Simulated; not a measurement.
# C₂H₈ClPSi: single points with varied inputs, part 2 of 2

Gaussian basis; the settings change from run to run.

**7. rPW86-PBE/STO-3G**

Set apart from the defaults: coordinates scaled by 1.05.

The input, in.yaml:

```yaml
crystal:
  periodic: [false, false, false]
  atoms:
    - {symbol: C, position_ang: [-1.780881, 0.216638, -0.623861]}
    - {symbol: Si, position_ang: [0.100655, 0.475166, -0.161491]}
    - {symbol: C, position_ang: [1.173168, -1.109380, -0.564453]}
    - {symbol: P, position_ang: [0.257726, 1.214857, 2.081301]}
    - {symbol: Cl, position_ang: [0.878209, 2.113843, -1.367557]}
    - {symbol: H, position_ang: [-1.886311, -0.064968, -1.731185]}
    - {symbol: H, position_ang: [-2.383260, 1.173364, -0.435346]}
    - {symbol: H, position_ang: [-2.236460, -0.627779, 0.007157]}
    - {symbol: H, position_ang: [1.085077, -1.380164, -1.676405]}
    - {symbol: H, position_ang: [2.278698, -0.927034, -0.323543]}
    - {symbol: H, position_ang: [0.810688, -2.003603, 0.057471]}
    - {symbol: H, position_ang: [-0.013527, -0.151107, 2.624767]}
    - {symbol: H, position_ang: [1.737743, 1.033731, 2.128684]}
basis:
  gaussian: {orbitals: STO-3G}
hamiltonian: {xc: {name: rPW86-PBE}}
```

Run with:

```
> dft run in.yaml --threads 4 --pin off --events-out ev --progress --plain --max-ram 10444MiB
```

Standard output:

```text
Functional definition: rPW86-PBE
  name "rPW86-PBE"
  cite "Murray, Lee & Langreth, J. Chem. Theory Comput. 5, 2754 (2009) doi:10.1021/ct900365q"
  cite "Perdew, Burke & Ernzerhof, Phys. Rev. Lett. 77, 3865 (1996) doi:10.1103/PhysRevLett.77.3865"
  parent pbe
  exchange = rpw86_x
  correlation = pbe_c
543 factors; integrals over basis functions are off by at most 3.1e-5 eV
mean field evaluation 1: about -31564.9069 eV, gradient 2.5e1 eV
mean field evaluation 2: about -31562.6945 eV, gradient 3.5e1 eV
mean field evaluation 4: about -31567.5158 eV, gradient 1.8e0 eV
mean field evaluation 8: about -31567.4094 eV, gradient 4.9e-2 eV
mean field -31567.40941076 eV, -1160.0808986868 hartree, gradient 2.7e-5 eV, S^2 0.000000; 0 other end points of the search recorded, 0 dependent functions left out
reference -31567.40949892 eV, -1160.0809019268 hartree; 33, 33 occupied and 12, 12 virtual orbitals, 543 factors
Total energy: -31567.40949892 eV, -1160.0809019268 hartree
```

Wall time 0.75 s (4 threads of Intel Xeon 6975P-C, shared host).

**8. BLYP/def2-TZVPD**

The input, in.yaml:

```yaml
crystal:
  periodic: [false, false, false]
  atoms:
    - {symbol: C, position_ang: [-1.696077, 0.206322, -0.594153]}
    - {symbol: Si, position_ang: [0.095862, 0.452539, -0.153800]}
    - {symbol: C, position_ang: [1.117303, -1.056553, -0.537574]}
    - {symbol: P, position_ang: [0.245454, 1.157007, 1.982192]}
    - {symbol: Cl, position_ang: [0.836389, 2.013184, -1.302435]}
    - {symbol: H, position_ang: [-1.796486, -0.061874, -1.648747]}
    - {symbol: H, position_ang: [-2.269772, 1.117490, -0.414615]}
    - {symbol: H, position_ang: [-2.129962, -0.597884, 0.006816]}
    - {symbol: H, position_ang: [1.033407, -1.314442, -1.596576]}
    - {symbol: H, position_ang: [2.170188, -0.882890, -0.308137]}
    - {symbol: H, position_ang: [0.772084, -1.908193, 0.054734]}
    - {symbol: H, position_ang: [-0.012883, -0.143912, 2.499778]}
    - {symbol: H, position_ang: [1.654993, 0.984506, 2.027318]}
basis:
  gaussian: {orbitals: def2-TZVPD}
hamiltonian: {xc: {name: BLYP}}
output: {forces: true}
```

Launched as before.

Standard output, shortened:

```text
Functional definition: BLYP
  name "BLYP"
  cite "Becke, Phys. Rev. A 38, 3098 (1988) doi:10.1103/PhysRevA.38.3098"
  cite "Lee, Yang & Parr, Phys. Rev. B 37, 785 (1988) doi:10.1103/PhysRevB.37.785"
[...]
1586 factors; their error is unknown
[...]
mean field -31895.92571477 eV, -1172.1536501828 hartree, gradient 6.0e-5 eV, S^2 0.000000; 0 other end points of the search recorded, 0 dependent functions left out
[...]
reference -31895.92615590 eV, -1172.1536663940 hartree; 33, 33 occupied and 245, 245 virtual orbitals, 1586 factors
Total energy: -31895.92615590 eV, -1172.1536663940 hartree
Atom 0 at    -1.696077     0.206322    -0.594153 Å, force    -0.143773    -0.022832    -0.033142 eV/Å
Atom 1 at     0.095862     0.452539    -0.153800 Å, force    -0.052070    -0.146042     0.107682 eV/Å
Atom 2 at     1.117303    -1.056553    -0.537574 Å, force     0.075529    -0.132495    -0.043388 eV/Å
Atom 3 at     0.245454     1.157007     1.982192 Å, force    -0.102941     0.287234     0.331064 eV/Å
Atom 4 at     0.836389     2.013184    -1.302435 Å, force     0.219348     0.473405    -0.356261 eV/Å
Atom 5 at    -1.796486    -0.061874    -1.648747 Å, force    -0.054794    -0.048804    -0.177405 eV/Å
Atom 6 at    -2.269772     1.117490    -0.414615 Å, force    -0.131323     0.135085     0.016583 eV/Å
Atom 7 at    -2.129962    -0.597884     0.006816 Å, force    -0.109370    -0.135167     0.084725 eV/Å
Atom 8 at     1.033407    -1.314442    -1.596576 Å, force     0.009025    -0.078273    -0.180465 eV/Å
Atom 9 at     2.170188    -0.882890    -0.308137 Å, force     0.183421    -0.005919     0.027105 eV/Å
Atom 10 at     0.772084    -1.908193     0.054734 Å, force    -0.033157    -0.168422     0.083506 eV/Å
Atom 11 at    -0.012883    -0.143912     2.499778 Å, force    -0.025655    -0.144261     0.098407 eV/Å
Atom 12 at     1.654993     0.984506     2.027318 Å, force     0.165761    -0.013509     0.041589 eV/Å
Dipole moment:    -0.115960    -0.458783     0.031093 e Å
```

It took 2.5 s on 4 threads of Intel Xeon 6975P-C, shared host; peak memory 0.47 GiB.

Largest force 0.632 eV/Å, dipole 2.28 D.

**9. PBE0-DH/6-31G**

This run has unrestricted orbitals, a grid of angular degree 47, high accuracy, the search for lower states set to light.

Changes to in.yaml since step 8:

```diff
@@ -17,4 +17,6 @@
 basis:
-  gaussian: {orbitals: def2-TZVPD}
-hamiltonian: {xc: {name: BLYP}}
-output: {forces: true}
+  gaussian: {orbitals: 6-31G, final_grid: {core_spheres: 20, valence_spheres: 16, degree: 47}}
+magnetization: {spin_polarized: true, initial_magnetization: 0}
+hamiltonian: {xc: {name: PBE0-DH}}
+accuracy: high
+scf: {lower_state_search: light}
```

Same command.

Standard output, shortened:

```text
Functional definition: PBE0-DH
  name "PBE0-DH"
  cite "Brémond & Adamo, J. Chem. Phys. 135, 024106 (2011) doi:10.1063/1.3604569"
  cite "Perdew, Burke & Ernzerhof, Phys. Rev. Lett. 77, 3865 (1996) doi:10.1103/PhysRevLett.77.3865"
[...]
1891 factors; integrals over basis functions are off by at most 5.7e-9 eV
[...]
mean field -31872.81973684 eV, -1171.3045211558 hartree, gradient 9.7e-8 eV, S^2 0.000000; 0 other end points of the search recorded, 0 dependent functions left out
17 core orbitals not correlated: weight in the atoms' cores, before any rotation towards them, 1.000 or more for the frozen orbitals, at most 0.000 for the correlated occupied ones
reference -31872.81973854 eV, -1171.3045212181 hartree; 16, 16 occupied and 40, 40 virtual orbitals, 1891 factors
second order -11.44442146 eV of doubles, -0.00000000 eV of singles
Total energy: -31874.25029122 eV, -1171.3570930595 hartree
```

It took 2.3 s on 4 threads of Intel Xeon 6975P-C, shared host; peak memory 0.45 GiB.

⟨S²⟩ 0.000.

**10. wPBEh/def2-mTZVPP**

Set apart from the defaults: atoms shaken by 0.15 Å, a point charge of -1.00 e beside it, the search for lower states set to light.

The input, in.yaml:

```yaml
crystal:
  periodic: [false, false, false]
  atoms:
    - {symbol: C, position_ang: [-1.974995, 0.211596, -0.504416]}
    - {symbol: Si, position_ang: [0.258232, 0.657909, 0.007508]}
    - {symbol: C, position_ang: [1.020275, -1.242454, -0.713748]}
    - {symbol: P, position_ang: [0.164350, 0.922547, 1.829829]}
    - {symbol: Cl, position_ang: [0.729964, 1.953070, -1.450243]}
    - {symbol: H, position_ang: [-1.976084, 0.047582, -1.516109]}
    - {symbol: H, position_ang: [-2.187401, 1.129081, -0.553654]}
    - {symbol: H, position_ang: [-2.172491, -0.851403, -0.035649]}
    - {symbol: H, position_ang: [0.829880, -1.219208, -1.649501]}
    - {symbol: H, position_ang: [2.446809, -0.969548, -0.350802]}
    - {symbol: H, position_ang: [0.891538, -2.180836, -0.019819]}
    - {symbol: H, position_ang: [0.039954, -0.234609, 2.578732]}
    - {symbol: H, position_ang: [1.738109, 1.036658, 1.980250]}
basis:
  gaussian: {orbitals: def2-mTZVPP, point_charges: [{charge: -1.00, position_ang: [5.169, -0.502, -0.557]}]}
hamiltonian: {xc: {name: wPBEh}}
scf: {lower_state_search: light}
```

Same command.

Standard output, shortened:

```text
Functional definition: wPBEh
  name "wPBEh"
  cite "Heyd, Scuseria & Ernzerhof, J. Chem. Phys. 118, 8207 (2003) doi:10.1063/1.1564060"
  cite "Krukau, Vydrov, Izmaylov & Scuseria, J. Chem. Phys. 125, 224106 (2006) doi:10.1063/1.2404663"
  cite "Heyd & Scuseria, J. Chem. Phys. 120, 7274 (2004) doi:10.1063/1.1668634"
  cite "Ernzerhof & Perdew, J. Chem. Phys. 109, 3313 (1998) doi:10.1063/1.476928"
  cite "Perdew, Burke & Ernzerhof, Phys. Rev. Lett. 77, 3865 (1996) doi:10.1103/PhysRevLett.77.3865"
  parent pbe
[...]
1611 factors; their error is unknown
125 factors; integrals over basis functions are off by at most 3.4e-7 eV
[...]
mean field -31877.54396282 eV, -1171.4781332581 hartree, gradient 5.0e-5 eV, S^2 0.000000; 0 other end points of the search recorded, 0 dependent functions left out
reference -31877.54400485 eV, -1171.4781348030 hartree; 33, 33 occupied and 126, 126 virtual orbitals, 1611 factors
Total energy: -31877.54400485 eV, -1171.4781348030 hartree
```

It took 1.3 s on 4 threads of Intel Xeon 6975P-C, shared host; peak memory 0.4 GiB.

**11. All runs side by side**

| level | charge | multiplicity | geometry | functions | energy (eV) | time |
| --- | --- | --- | --- | --- | --- | --- |
| PBE0/pcseg-2 | 0 | 1 | relaxed | 274 | -31885.002 | 3.3 s |
| SPW92/6-31++G** | 0 | 1 | shaken | 155 | -31765.317 | 4.2 s |
| B2GP-PLYP/x2c-TZVPPall | 0 | 1 | relaxed | 300 | -31959.640 | 12 s |
| B3LYP5/STO-3G | 0 | 1 | relaxed | 45 | -31531.216 | 0.35 s |
| wB97M-V/6-31++G** | 0 | 1 | relaxed | 155 | -31891.667 | 5.5 s |
| rPW86-PBE/STO-3G | 0 | 1 | scaled | 45 | -31567.409 | 0.75 s |
| BLYP/def2-TZVPD | 0 | 1 | relaxed | 278 | -31895.926 | 2.5 s |
| PBE0-DH/6-31G | 0 | 1 | relaxed | 73 | -31874.250 | 2.3 s |
| wPBEh/def2-mTZVPP | 0 | 1 | shaken, point charge | 159 | -31877.544 | 1.3 s |

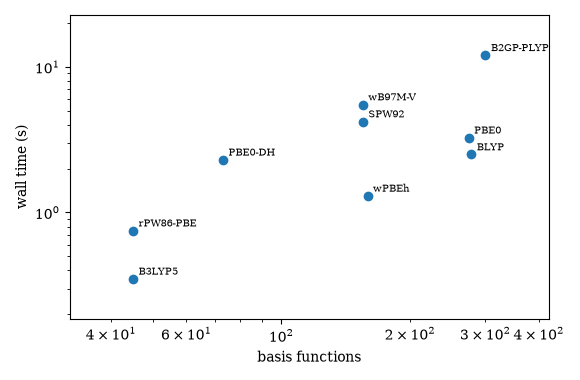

Wall time against the number of basis functions (shared host).

**12. What came out**

What follows sums up all 2 parts.

```
                                         quantity                         value
                                             runs                             9
                                         quickest         B3LYP5/STO-3G, 0.35 s
                                          slowest  B2GP-PLYP/x2c-TZVPPall, 12 s
spread of total energies, same state and geometry                      428.4 eV
                  dipole, same state and geometry                2.27 to 2.73 D
```

**Reading.** B2GP-PLYP/x2c-TZVPPall took 34 times as long as B3LYP5/STO-3G. The jobs differ in tasks and options as well as level. Total energies at one charge and spin differ by 428 eV between levels, so only differences within one level mean anything. Some of these runs are scalar-relativistic and others not, which shifts the totals of all-electron atoms past neon by eV; core potentials, where a basis has them, take the core out of the total altogether. At the PBE0-D4/def2-TZVP geometry and in the same state, runs without warnings or point charges leave forces up to 0.63 eV/Å (BLYP/def2-TZVPD), against 7.2 eV/Å where the atoms were moved. At that geometry and state the dipole changes by 21 % between the lowest and highest value.
